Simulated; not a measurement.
MoS2: single-point calculation

- system: MoS2 (slab, 6 atoms in the cell)
- method: DFT PBE+D3(BJ), scalar-relativistic, plane waves, PAW, PAW set soft_1, no spin polarisation

The structure derives from an entry of the Crystallography Open Database.

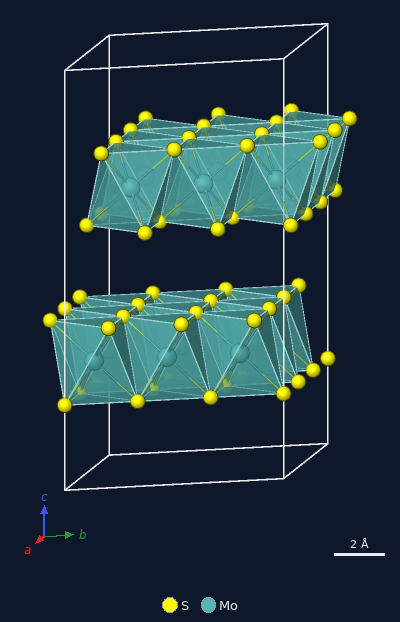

Figure 1. The input geometry (polyhedral view of the 3 × 3 repeat of the cell, with the vacuum cut short, seen slightly off an axis; polyhedra are completed across the faces of the cell).

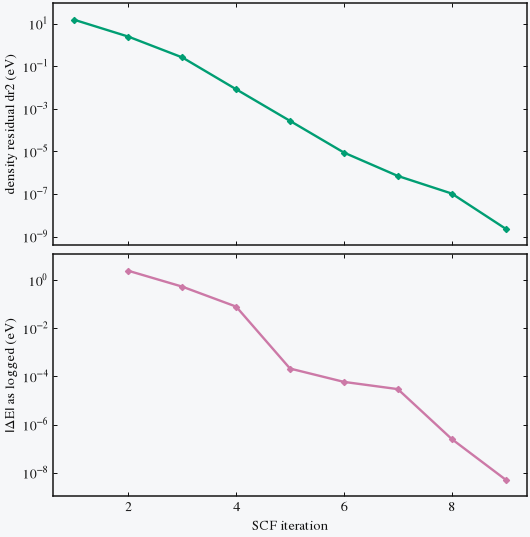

Figure 2. Convergence of the self-consistent field: density residual dr2 and size of the energy change against the SCF iteration. The residual falls at every step.

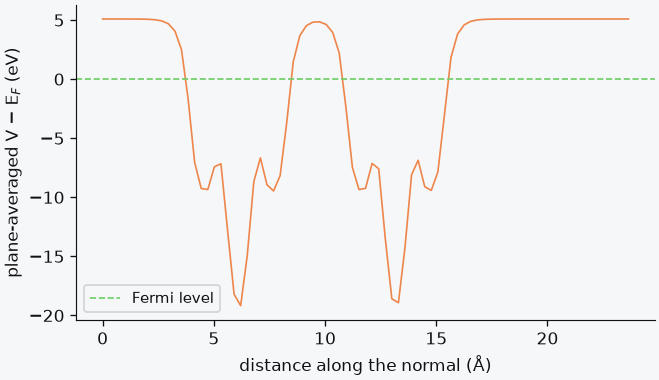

Figure 3. Plane average of the electrostatic potential energy of an electron across the cell, from the Fermi level. The vacuum level lies 5.09 eV above the Fermi level.

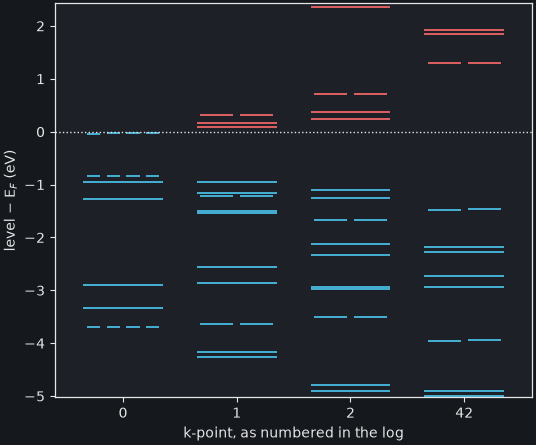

Figure 4. Kohn–Sham levels near the Fermi level (dotted) at the few k-points that the log prints; levels within 0.02 eV of each other stand side by side. The system is metallic on the full mesh.

These pictures come from the run below.

Input file:
```yaml
crystal:
  lattice:
    - [3.1346592678, 0.0, 0.0]
    - [-1.5673296339, 2.7146945582, 0.0]
    - [0.0, 0.0, 23.9375766341]
  atoms:
    - { symbol: S, position: [0.0, 0.0, 0.1879889543] }
    - { symbol: Mo, position: [0.6666666667, 0.3333333333, 0.2552219154] }
    - { symbol: S, position: [0.3333333333, 0.6666666667, 0.3224548765] }
    - { symbol: S, position: [0.3333333333, 1.1666666667, 0.4828721175] }
    - { symbol: Mo, position: [-0.3333333333, 0.8333333333, 0.5501050786] }
    - { symbol: S, position: [0.0, 0.5, 0.6173380397] }
basis:
  ecutwfc: 420
kpoints:
  mp_grid: { grid: [12, 12, 1] }
hamiltonian:
  xc: pbe
  pseudopotentials: { kind: paw, paw: { folder: soft_1 } }
  dispersion: d3bj
scf:
  occupations: { method: gaussian, width: 0.1 }
output:
  forces: true
  eigenvalues: true
efield:
  axis: 3
  dipole_correction: true
  ramp_width: 0.04
```

Launch command:
```bash
dft run input.yaml --threads 1 --pin off --max-ram 3072MiB --backend cpu --events-out ev --progress --plain --runs-dir out
```

The program's output:
```
Engine: dft, x86_64-unknown-linux-gnu
Pseudopotentials: kind: paw
Pseudopotential: S, paw, valence charge 6, recommended cutoff 420 eV (normal), [file]
Pseudopotential: Mo, paw, valence charge 14, recommended cutoff 420 eV (normal), [file]
Functional definition: PBE
  parameter kappa = 0.804
  parameter beta = 0.06672455060314922
  exchange = pbe_x(kappa = kappa, mu = beta*pi^2/3)
  correlation = pbe_c(beta = beta)
Crystal: 6 atoms, lattice volume = 203.700 Å³
Basis set: ecut = 420 eV, 3957 PW (Γ), exchange–correlation on 48×48×324 points (8 copies of the dense FFT grid, shifted against one another)
Bands: 32, of which v1, the nominal top of the filled ones, is band 26 counted from 1 (25 counted from 0)
Symmetry: 2 space group operations
k-points: 43 of 144 (time reversal used)
Non-local potential: S, projectors of the file, l = 0: 2, l = 1: 2, l = 2: 1
Non-local potential: Mo, projectors of the file, l = 0: 3, l = 1: 2, l = 2: 2, l = 3: 1
PAW form: soft (Blöchl's): semilocal exchange-correlation on the pseudo side does not see the compensation charge
PAW one-centre angular grid: S, 110 points (default); XC on 64 Gauss nodes
PAW one-centre angular grid: Mo, 590 points (default); XC on 64 Gauss nodes
Initial density: superposition of atomic densities (neutral atoms: chi_scale 0, normalization atom)
Initial wavefunctions: pseudopotential atomic-orbital guess
Functional: x = pbe(κ = 0.804, μ = 0.2195149727645171), c = pbe(β = 0.06672455060314922)
SCF iter   1: F=—  HF=-13529.179195 eV  |F-HF|=—  |Δ(HF+E_count)|=         —  Δρ=6.60e-2  dr2=1.51e1  ethr=3.10e-3  p=-0.000 e·Å  D=-1.52e-6 V/Å  ΔV_dip=0.00 eV  dr2_dipole=3.63e-6  V_vac-E_F(+/−)=5.44/5.44 eV  ⟨swp⟩=9.9  Hψ=8308  notcnv=0
efield: sawtooth ramp at fractional position 0.8827 (placed from the atoms, in the widest stretch of the axis that holds none; the zero of the levels goes with the place), width 0.0400; the density the first Hamiltonian is built on has a dipole p = -0.000 e·Å; the dipole correction subtracts the counter field D = -1.52e-6 V/Å, which shifts the + side's vacuum level by +0.00 eV against the − side's; the planar-averaged density in the ramp window peaks in size at 1.8e-6 e/Å³
preconditioner: auto → LDOS  [metal: Δε(μ)=0.002 eV  Ē_g=8.283 eV  σ=0.100 eV  W_gap=0.01  n_scr=16 (ndim 8)  ℏωp=15.6 eV  f_vac=0.432  D(μ)=3.99/eV (n_scr^D=14)  β→1.0]
SCF iter   2: F=—  HF=-13526.723639 eV  |F-HF|=—  |Δ(HF+E_count)|=    2.46e0  Δρ=3.51e-2  dr2=2.46e0  ethr=3.10e-3  p=0.001 e·Å  D=4.87e-4 V/Å  ΔV_dip=-0.01 eV  dr2_dipole=4.22e-5  V_vac-E_F(+/−)=4.63/4.65 eV  ⟨swp⟩=3.8  Hψ=4039  notcnv=0  defer=49
SCF iter   3: F=—  HF=-13526.184360 eV  |F-HF|=—  |Δ(HF+E_count)|=   5.39e-1  Δρ=9.90e-3  dr2=2.60e-1  ethr=3.10e-3  p=-0.000 e·Å  D=-3.04e-4 V/Å  ΔV_dip=0.01 eV  dr2_dipole=1.20e-4  V_vac-E_F(+/−)=5.28/5.27 eV  ⟨swp⟩=3.6  Hψ=3454  notcnv=0  defer=44
SCF iter   4: F=—  HF=-13526.104579 eV  |F-HF|=—  |Δ(HF+E_count)|=   7.98e-2  Δρ=1.89e-3  dr2=8.29e-3  ethr=4.99e-4  p=0.000 e·Å  D=3.16e-5 V/Å  ΔV_dip=-0.00 eV  dr2_dipole=2.78e-5  V_vac-E_F(+/−)=5.12/5.12 eV  ⟨swp⟩=2.7  Hψ=2859  notcnv=0  defer=44
SCF iter   5: F=—  HF=-13526.104366 eV  |F-HF|=—  |Δ(HF+E_count)|=   2.13e-4  Δρ=3.33e-4  dr2=2.71e-4  ethr=1.59e-5  p=-0.000 e·Å  D=-4.46e-6 V/Å  ΔV_dip=0.00 eV  dr2_dipole=6.34e-6  V_vac-E_F(+/−)=5.10/5.10 eV  ⟨swp⟩=2.3  Hψ=2523  notcnv=0  defer=42
SCF iter   6: F=—  HF=-13526.104426 eV  |F-HF|=—  |Δ(HF+E_count)|=   5.95e-5  Δρ=7.63e-5  dr2=8.81e-6  ethr=5.21e-7  p=0.000 e·Å  D=1.92e-5 V/Å  ΔV_dip=-0.00 eV  dr2_dipole=2.84e-7  V_vac-E_F(+/−)=5.09/5.09 eV  ⟨swp⟩=2.7  Hψ=2785  notcnv=0  defer=42
SCF iter   7: F=—  HF=-13526.104456 eV  |F-HF|=—  |Δ(HF+E_count)|=   2.98e-5  Δρ=1.72e-5  dr2=7.03e-7  ethr=1.69e-8  p=-0.000 e·Å  D=-5.81e-6 V/Å  ΔV_dip=0.00 eV  dr2_dipole=2.80e-10  V_vac-E_F(+/−)=5.09/5.09 eV  ⟨swp⟩=3.0  Hψ=2963  notcnv=0  defer=42
SCF iter   8: F=—  HF=-13526.104456 eV  |F-HF|=—  |Δ(HF+E_count)|=   2.52e-7  Δρ=5.90e-6  dr2=1.05e-7  ethr=1.92e-10  p=0.000 e·Å  D=1.71e-6 V/Å  ΔV_dip=-0.00 eV  dr2_dipole=3.21e-10  V_vac-E_F(+/−)=5.09/5.09 eV  ⟨swp⟩=12.3  Hψ=8183  notcnv=0
SCF iter   9: F=-13526.104456 eV  HF=-13526.104456 eV  |F-HF|=1.12e-8  |Δ(HF+E_count)|=   5.16e-9  Δρ=1.42e-6  dr2=2.34e-9  ethr=1.92e-10  p=-0.000 e·Å  D=-4.30e-7 V/Å  ΔV_dip=0.00 eV  dr2_dipole=1.11e-10  V_vac-E_F(+/−)=5.09/5.09 eV  ⟨swp⟩=5.0  Hψ=5392  notcnv=0
SCF 1 converged in 9 iterations: F = -13526.104456 eV  dr2 = 2.34e-9
  greatest PAW one-centre occupation: 0.999 electrons in one spin orbital (limit 2), on the Mo atom at site 1 (counted from 0), in its partial waves of l = 0
SCF converged after 9 iterations
Free energy (F): -13526.104456 eV
Harris-Foulkes:  -13526.104456 eV  (|F-HF|=1.12e-8)
Internal energy: -13526.086165 eV  (E = F + TS)
E sigma→0 (E₀):  -13526.095310 eV
Entropy (-TS):   -0.018291 eV (-3.048 meV/atom)
Fermi energy:    3.426197 eV
Dipole field:    D = 0.000014 V/Å  (p = 0.000015 e·Å, saw-weighted, corrected)
Work function:   Φ+ = 5.0926 eV   Φ− = 5.0929 eV
Levels:          The Fermi level and band energies are counted from a zero that moves with the ramp; work functions are not
--- Per-component energies (eV) ---
  E_band       = -709.413867
  E_kinetic    = 1267.315517
  E_local      = -29048.312676  (includes V_loc(G=0)·N_el)
  E_nonlocal   = 434.308100
  E_hartree    = 13882.206933
  E_xc         = -707.784521
  E_vxc        = -769.966416  (∫ρ·V_xc dr)
  E_paw        = -8857.317925  (= ΣΔE_a)
  E_vpaw       = -357.173655  (= ΣTr[D̂ρ^β])
  E_aug_tail   = 0.000090  (compensation charges beyond the density's cutoff)
  E_efield     = 0.000000  (sawtooth field / dipole correction)
  E_vefield    = 0.000000  (∫n·V_field dr)
  E_ewald      = 9505.603570
  E_disp       = -2.105253  (pairwise vdW)
  E_smearing   = -0.018291  (= −TS)
  E_closure    = -0.000000  (closes the sum)
  Σ components = -13526.104456   (vs F -13526.104456, Δ=0.00e0)
--- Forces (eV/Å), atoms counted from 1 ---
  atom   1  S     -0.00108289    -0.00062520     0.01528687
  atom   2  Mo     0.00223858     0.00129244     0.03433687
  atom   3  S     -0.00115585    -0.00066733     0.07677984
  atom   4  S     -0.00115584    -0.00066733    -0.07678126
  atom   5  Mo     0.00223862     0.00129247    -0.03433337
  atom   6  S     -0.00108287    -0.00062520    -0.01528843
  max |Σ_I F_I| component: 5.24e-7 eV/Å
--- Band table (eV; the first three rows and the last of 43) ---
  k-point 0: bands = ["-58.3377", "-58.3377", "-32.4154", "-32.4154", "-32.2694", "-32.2694", "-32.2689", "-32.2689", "-11.5503", "-11.5234", "-10.4423", "-10.3990", "-3.1385", "-2.9782", "-0.2673", "-0.2666", "-0.2660", "-0.2654", "0.0898", "0.5283", "2.1598", "2.4740", "2.5862", "2.5865", "2.5868", "2.5870", "3.3877", "3.3928", "3.3978", "3.4028", "6.6553", "6.6647"]
  k-point 1: bands = ["-58.3347", "-58.3347", "-32.4097", "-32.4097", "-32.2984", "-32.2984", "-32.2757", "-32.2757", "-11.4366", "-11.4098", "-10.3998", "-10.3581", "-2.9912", "-2.8309", "-0.8409", "-0.7390", "-0.2013", "-0.2013", "0.5560", "0.8699", "1.8836", "1.9285", "2.2134", "2.2134", "2.2666", "2.4754", "3.5235", "3.5815", "3.7392", "3.7392", "6.3057", "6.3134"]
  k-point 2: bands = ["-58.3264", "-58.3264", "-32.3943", "-32.3943", "-32.3772", "-32.3772", "-32.2938", "-32.2938", "-11.1118", "-11.0855", "-10.2784", "-10.2413", "-2.5882", "-2.4306", "-1.4779", "-1.3731", "-0.0777", "-0.0777", "0.4585", "0.4972", "1.0892", "1.2945", "1.7545", "1.7545", "2.1735", "2.3277", "3.6636", "3.7964", "4.1315", "4.1315", "5.7861", "5.9024"]
  k-point 42: bands = ["-58.2924", "-58.2924", "-32.6917", "-32.6917", "-32.3677", "-32.3676", "-32.3291", "-32.3291", "-9.8953", "-9.8776", "-9.1182", "-9.0934", "-3.6392", "-3.6162", "-1.9534", "-1.9009", "-1.5758", "-1.4737", "-0.5227", "-0.5169", "0.4846", "0.6879", "1.1477", "1.2378", "1.9482", "1.9681", "4.7275", "4.7276", "5.2784", "5.3560", "6.8032", "6.8525"]
```

Summary:

| quantity | value |
| --- | --- |
| outcome | converged |
| electrons treated | 52 |
| free energy | −13526.1045 eV |
| work function, top face | 5.09 eV |
| work function, bottom face | 5.09 eV |
| Fermi energy | 3.426 eV |
| gap on the k-point mesh | none (metallic) |
| work function (upper face) | 5.09 eV |
| largest force (length of the vector) | 0.077 eV/Å |
| hardware | 1 thread of AMD EPYC (Zen 5), 64 GiB of memory available, shared host |
| wall time | 7.6 s |
| peak memory | 0.55 GiB |
